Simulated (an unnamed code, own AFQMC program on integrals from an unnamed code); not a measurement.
# TiCl (doublet): quantum Monte Carlo beside coupled cluster at distance Ti1–Cl2 = 2.208 Å, def2-SVP

Aim: compute TiCl (doublet) with auxiliary-field quantum Monte Carlo on the same integrals as coupled cluster, and set the energies side by side.

Method: def2-SVP, frozen cores; program: unnamed code, Gaussian basis, and an in-house AFQMC program on its integrals; all values are calculated.

To be run: PBE (unrestricted); r2SCAN (unrestricted); PBE0 (unrestricted); B3LYP (unrestricted); wB97M-V (unrestricted); B2PLYP (unrestricted); CCSD(T) on UHF; CCSDT(Q) on UHF; Phaseless AFQMC, CISD trial on UHF; Phaseless AFQMC, single-determinant trial on UHF; Free-projection AFQMC, CISD trial on UHF.

5 further runs of the same task are left out: 1 for a known fault of the program, 4 that didn't finish. Runs told in other sessions of the task aren't counted.

### Step 1. What is computed

The geometry derives from a PBE0/def2-TZVP stationary point (not a proven minimum). One bond is set to the value named and the two fragments are kept rigid.

2 atoms, charge 0, spin multiplicity 2.

Atoms are counted from 1 here; the program's logs count them from 0.

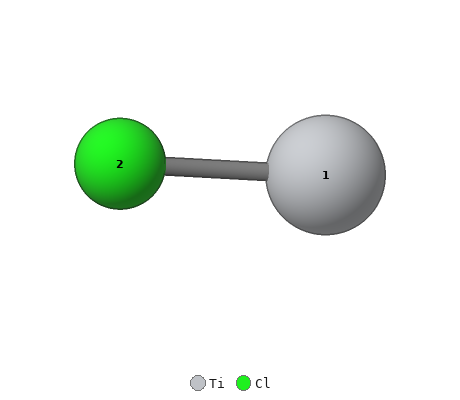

The structure; titanium light grey, chlorine green; atoms are numbered from 1 in the order of the file.

### Step 2. PBE (unrestricted)

The input, in.yaml:

```yaml
crystal:
  periodic: [false, false, false]
  atoms:
    - {symbol: Ti, position_ang: [0.000000, 0.000000, 0.000000]}
    - {symbol: Cl, position_ang: [0.000000, 0.000000, 2.208423]}
basis:
  gaussian: {orbitals: def2-SVP}
magnetization: {spin_polarized: true, initial_magnetization: 1}
hamiltonian: {xc: {name: PBE}}
output: {orbitals: {seedname: orbitals}}
```

Command:

```console
dft run in.yaml --threads 1 --pin off --events-out ev --progress --plain --max-ram 1382MiB
```

Standard output:

```text
Functional definition: PBE
  name "PBE"
  cite "Perdew, Burke & Ernzerhof, Phys. Rev. Lett. 77, 3865 (1996) doi:10.1103/PhysRevLett.77.3865"
  parent pbe
  parameter kappa = 0.804
  parameter beta = 0.06672455060314922
  exchange = pbe_x(kappa = kappa, mu = beta*pi^2/3)
  correlation = pbe_c(beta = beta)
575 factors; their error is unknown
mean field evaluation 1: about -35608.3551 eV, gradient 3.3e1 eV
mean field evaluation 2: about -35581.1974 eV, gradient 5.5e1 eV
mean field evaluation 4: about -35617.1257 eV, gradient 1.3e1 eV
mean field evaluation 8: about -35618.4825 eV, gradient 2.8e-1 eV
mean field evaluation 16: about -35618.5597 eV, gradient 2.0e-1 eV
mean field evaluation 32: about -35618.5699 eV, gradient 3.0e-4 eV
mean field evaluation 64: about -35618.4641 eV, gradient 9.4e-2 eV
mean field evaluation 96: about -35618.3176 eV, gradient 1.6e-5 eV
mean field evaluation 128: about -35618.5533 eV, gradient 2.6e-1 eV
mean field evaluation 160: about -35618.5061 eV, gradient 8.8e-1 eV
mean field evaluation 192: about -35618.3081 eV, gradient 9.2e-1 eV
mean field evaluation 224: about -35618.0702 eV, gradient 1.0e0 eV
mean field -35618.56988223 eV, -1308.9583000381 hartree, gradient 4.7e-6 eV, S^2 1.386696; 17 other end points of the search recorded, 0 dependent functions left out
reference -35618.56992939 eV, -1308.9583017712 hartree; 20, 19 occupied and 29, 30 virtual orbitals, 575 factors
Total energy: -35618.56992939 eV, -1308.9583017712 hartree
```

It took 14 s on 1 thread of AMD EPYC 9R45 (Zen 5), shared host.

From the report: ⟨S²⟩ of the determinant 1.387 (pure doublet: 0.75). The determinant of PBE (⟨S²⟩ 1.39) is far from a pure spin state, so its energy mixes those of several spin states; that is harmless only where they are near-degenerate.

### Step 3. r2SCAN (unrestricted)

in.yaml, as its differences from that of step 2:

```diff
@@ -8,3 +8,2 @@
 magnetization: {spin_polarized: true, initial_magnetization: 1}
-hamiltonian: {xc: {name: PBE}}
-output: {orbitals: {seedname: orbitals}}
+hamiltonian: {xc: {name: r2SCAN}}
```

Same command.

Standard output (excerpt; [...] marks lines left out):

```text
Functional definition: r2SCAN
  name "r2SCAN"
  cite "Furness, Kaplan, Ning, Perdew & Sun, J. Phys. Chem. Lett. 11, 8208 (2020) doi:10.1021/acs.jpclett.0c02405"
  cite "Furness, Kaplan, Ning, Perdew & Sun, J. Phys. Chem. Lett. 11, 9248 (2020) doi:10.1021/acs.jpclett.0c03077"
  parent r2scan
[...]
575 factors; their error is unknown
[...]
mean field -35628.32928687 eV, -1309.3169515433 hartree, gradient 2.7e-6 eV, S^2 1.518989; 17 other end points of the search recorded, 0 dependent functions left out
reference -35628.32932108 eV, -1309.3169528007 hartree; 20, 19 occupied and 29, 30 virtual orbitals, 575 factors
Total energy: -35628.32932108 eV, -1309.3169528007 hartree
```

Wall time 24 s (1 thread of AMD EPYC 9R45 (Zen 5), shared host).

From the report: ⟨S²⟩ of the determinant 1.519 (pure doublet: 0.75). The determinant of r2SCAN (⟨S²⟩ 1.52) is far from a pure spin state, so its energy mixes those of several spin states; that is harmless only where they are near-degenerate.

### Step 4. PBE0 (unrestricted)

in.yaml, as its differences from that of step 3:

```diff
@@ -8,2 +8,3 @@
 magnetization: {spin_polarized: true, initial_magnetization: 1}
-hamiltonian: {xc: {name: r2SCAN}}
+hamiltonian: {xc: {name: PBE0}}
+output: {orbitals: {seedname: orbitals}}
```

Same command.

Standard output (excerpt; [...] marks lines left out):

```text
Functional definition: PBE0
  name "PBE0"
  cite "Adamo & Barone, J. Chem. Phys. 110, 6158 (1999) doi:10.1063/1.478522"
  cite "Perdew, Burke & Ernzerhof, Phys. Rev. Lett. 77, 3865 (1996) doi:10.1103/PhysRevLett.77.3865"
  parent pbe
[...]
508 factors; integrals over basis functions are off by at most 1.2e-3 eV
[...]
mean field -35620.34974191 eV, -1309.0237086751 hartree, gradient 8.4e-6 eV, S^2 1.504024; 10 other end points of the search recorded, 0 dependent functions left out
reference -35620.34978211 eV, -1309.0237101524 hartree; 20, 19 occupied and 29, 30 virtual orbitals, 508 factors
Total energy: -35620.34978211 eV, -1309.0237101524 hartree
```

Wall time 8.5 s (1 thread of AMD EPYC 9R45 (Zen 5), shared host).

From the report: ⟨S²⟩ of the determinant 1.504 (pure doublet: 0.75). The determinant of PBE0 (⟨S²⟩ 1.50) is far from a pure spin state, so its energy mixes those of several spin states; that is harmless only where they are near-degenerate.

### Step 5. B3LYP (unrestricted)

in.yaml, as its differences from that of step 4:

```diff
@@ -8,3 +8,2 @@
 magnetization: {spin_polarized: true, initial_magnetization: 1}
-hamiltonian: {xc: {name: PBE0}}
-output: {orbitals: {seedname: orbitals}}
+hamiltonian: {xc: {name: B3LYP}}
```

The command is unchanged.

Standard output (excerpt; [...] marks lines left out):

```text
Functional definition: B3LYP
  name "B3LYP"
  cite "Stephens, Devlin, Chabalowski & Frisch, J. Phys. Chem. 98, 11623 (1994) doi:10.1021/j100096a001"
  cite "Becke, Phys. Rev. A 38, 3098 (1988) doi:10.1103/PhysRevA.38.3098"
  cite "Lee, Yang & Parr, Phys. Rev. B 37, 785 (1988) doi:10.1103/PhysRevB.37.785"
  cite "Vosko, Wilk & Nusair, Can. J. Phys. 58, 1200 (1980) doi:10.1139/p80-159"
[...]
508 factors; integrals over basis functions are off by at most 1.2e-3 eV
[...]
mean field -35630.83680689 eV, -1309.4091012045 hartree, gradient 8.3e-6 eV, S^2 1.400260; 13 other end points of the search recorded, 0 dependent functions left out
reference -35630.83701028 eV, -1309.4091086791 hartree; 20, 19 occupied and 29, 30 virtual orbitals, 508 factors
Total energy: -35630.83701028 eV, -1309.4091086791 hartree
```

It took 8 s on 1 thread of AMD EPYC 9R45 (Zen 5), shared host.

From the report: ⟨S²⟩ of the determinant 1.400 (pure doublet: 0.75). The determinant of B3LYP (⟨S²⟩ 1.40) is far from a pure spin state, so its energy mixes those of several spin states; that is harmless only where they are near-degenerate.

### Step 6. wB97M-V (unrestricted)

in.yaml, as its differences from that of step 5:

```diff
@@ -8,2 +8,3 @@
 magnetization: {spin_polarized: true, initial_magnetization: 1}
-hamiltonian: {xc: {name: B3LYP}}
+hamiltonian: {xc: {name: wB97M-V}}
+output: {orbitals: {seedname: orbitals}}
```

The command is unchanged.

Standard output (excerpt; [...] marks lines left out):

```text
Functional definition: wB97M-V
  name "wB97M-V"
  cite "Mardirossian & Head-Gordon, J. Chem. Phys. 144, 214110 (2016) doi:10.1063/1.4952647"
  cite "Becke, J. Chem. Phys. 107, 8554 (1997) doi:10.1063/1.475007"
  cite "Vydrov & Van Voorhis, J. Chem. Phys. 133, 244103 (2010) doi:10.1063/1.3521275"
  # Of w^i u^j: cxij and so on, Table III.
[...]
  gx(w, u) = 1 - cx + cx01*u + cx10*w
  gss(w, u) = css00 + css04*u^4 + css10*w + css20*w^2 + css43*w^4*u^3
  gos(w, u) = cos00 + cos10*w + (cos20 + cos21*u)*w^2 + (cos60 + cos61*u)*w^6
[...]
      + integral(e_c_pw_mod_opposite_spin*gos(b97_w_opposite, b97_u_opposite)) + vv10(b, c)
508 factors; integrals over basis functions are off by at most 1.2e-3 eV
96 factors; integrals over basis functions are off by at most 3.1e-4 eV
[...]
mean field -35627.99288570 eV, -1309.3045890284 hartree, gradient 3.3e-6 eV, S^2 1.264633; 7 other end points of the search recorded, 0 dependent functions left out
reference -35627.99293704 eV, -1309.3045909154 hartree; 20, 19 occupied and 29, 30 virtual orbitals, 508 factors
Total energy: -35627.99293704 eV, -1309.3045909154 hartree
```

Run time: 37 s. Hardware: 1 thread of AMD EPYC 9R45 (Zen 5), shared host; peak memory 0.29 GiB.

From the report: ⟨S²⟩ of the determinant 1.265 (pure doublet: 0.75). The determinant of wB97M-V (⟨S²⟩ 1.26) is far from a pure spin state, so its energy mixes those of several spin states; that is harmless only where they are near-degenerate.

### Step 7. B2PLYP (unrestricted)

in.yaml, as its differences from that of step 6:

```diff
@@ -8,3 +8,3 @@
 magnetization: {spin_polarized: true, initial_magnetization: 1}
-hamiltonian: {xc: {name: wB97M-V}}
-output: {orbitals: {seedname: orbitals}}
+hamiltonian: {xc: {name: B2PLYP}}
+correlation: {electrons: outside_noble_gas}
```

Launched as before.

Standard output (excerpt; [...] marks lines left out):

```text
Functional definition: B2PLYP
  name "B2PLYP"
  cite "Grimme, J. Chem. Phys. 124, 034108 (2006) doi:10.1063/1.2148954"
  cite "Becke, Phys. Rev. A 38, 3098 (1988) doi:10.1103/PhysRevA.38.3098"
  cite "Lee, Yang & Parr, Phys. Rev. B 37, 785 (1988) doi:10.1103/PhysRevB.37.785"
[...]
508 factors; integrals over basis functions are off by at most 1.2e-3 eV
[...]
mean field -35617.54570339 eV, -1308.9206621601 hartree, gradient 3.0e-6 eV, S^2 1.752015; 13 other end points of the search recorded, 0 dependent functions left out
14 core orbitals not correlated: weight in the atoms' cores, before any rotation towards them, 0.998 or more for the frozen orbitals, at most 0.002 for the correlated occupied ones
reference -35617.54582545 eV, -1308.9206666456 hartree; 6, 5 occupied and 29, 30 virtual orbitals, 508 factors
second order -5.51442545 eV of doubles, -0.00000000 eV of singles
Total energy: -35619.03472032 eV, -1308.9753825229 hartree
```

Wall time 21 s (1 thread of AMD EPYC 9R45 (Zen 5), shared host).

From the report: ⟨S²⟩ of the determinant 1.752 (pure doublet: 0.75). The determinant of B2PLYP (⟨S²⟩ 1.75) is far from a pure spin state, so its energy mixes those of several spin states; that is harmless only where they are near-degenerate.

### Step 8. CCSD(T) on UHF

in.yaml, as its differences from that of step 7:

```diff
@@ -8,3 +8,2 @@
 magnetization: {spin_polarized: true, initial_magnetization: 1}
-hamiltonian: {xc: {name: B2PLYP}}
-correlation: {electrons: outside_noble_gas}
+correlation: {method: ccsd_t, electrons: outside_noble_gas, hamiltonian_folder: ham}
```

Same command.

Standard output (excerpt; [...] marks lines left out):

```text
Functional definition: HF
  name "HF"
  cite "Fock, Z. Phys. 61, 126 (1930) doi:10.1007/BF01340294"
  parent pbe
[...]
508 factors; integrals over basis functions are off by at most 1.2e-3 eV
[...]
mean field -35584.70734786 eV, -1307.7138748530 hartree, gradient 3.4e-6 eV, S^2 1.753264; 30 other end points of the search recorded, 0 dependent functions left out
determinant -35584.70734786 eV, -1307.7138748530 hartree, with singles and doubles -35589.55361083 eV, -1307.8919717321 hartree
determinant -35584.67586396 eV, -1307.7127178409 hartree, with singles and doubles -35589.53632197 eV, -1307.8913363782 hartree
determinant -35584.64007765 eV, -1307.7114027183 hartree, with singles and doubles -35589.59019467 eV, -1307.8933161635 hartree
determinant -35584.22412186 eV, -1307.6961166249 hartree, with singles and doubles -35589.25997192 eV, -1307.8811807012 hartree
[...]
determinant -35584.07159558 eV, -1307.6905113876 hartree, with singles and doubles -35589.23648068 eV, -1307.8803174139 hartree
determinant -35583.40478378 eV, -1307.6660065059 hartree, with singles and doubles -35589.50926468 eV, -1307.8903420410 hartree
14 core orbitals not correlated: weight in the atoms' cores, before any rotation towards them, 0.997 or more for the frozen orbitals, at most 0.002 for the correlated occupied ones
reference -35584.70734786 eV, -1307.7138748530 hartree; 6, 5 occupied and 29, 30 virtual orbitals, 508 factors
second order -4.29813101 eV of doubles, -0.00000000 eV of singles
cycle   1  -4.95671322 eV  change    7.2e-7 eV  update   8.3e-6
[...]
cycle   8  -4.95665680 eV  change    3.5e-6 eV  update   1.6e-6
perturbative correction -0.18484473 eV, -0.0067929186 hartree
WARN: the results are in doubt because among natural orbitals the method converges to other amplitudes
Total energy: -35589.84884939 eV, -1307.9028215492 hartree
In doubt: among natural orbitals the method converges to other amplitudes
```

It took 22 s on 1 thread of AMD EPYC 9R45 (Zen 5), shared host.

From the report: ⟨S²⟩ of the determinant 1.753 (pure doublet: 0.75); correlation -5.1415 eV; T1 0.031; largest double amplitude 0.19. The determinant of CCSD(T) (⟨S²⟩ 1.75) is far from a pure spin state, so its energy mixes those of several spin states; high orders of coupled cluster remove much of that, low ones don't. The program marks this result as in doubt; its last lines say why.

This run also writes the integrals to the folder ham.

(Part 1 of 2 ends here.)
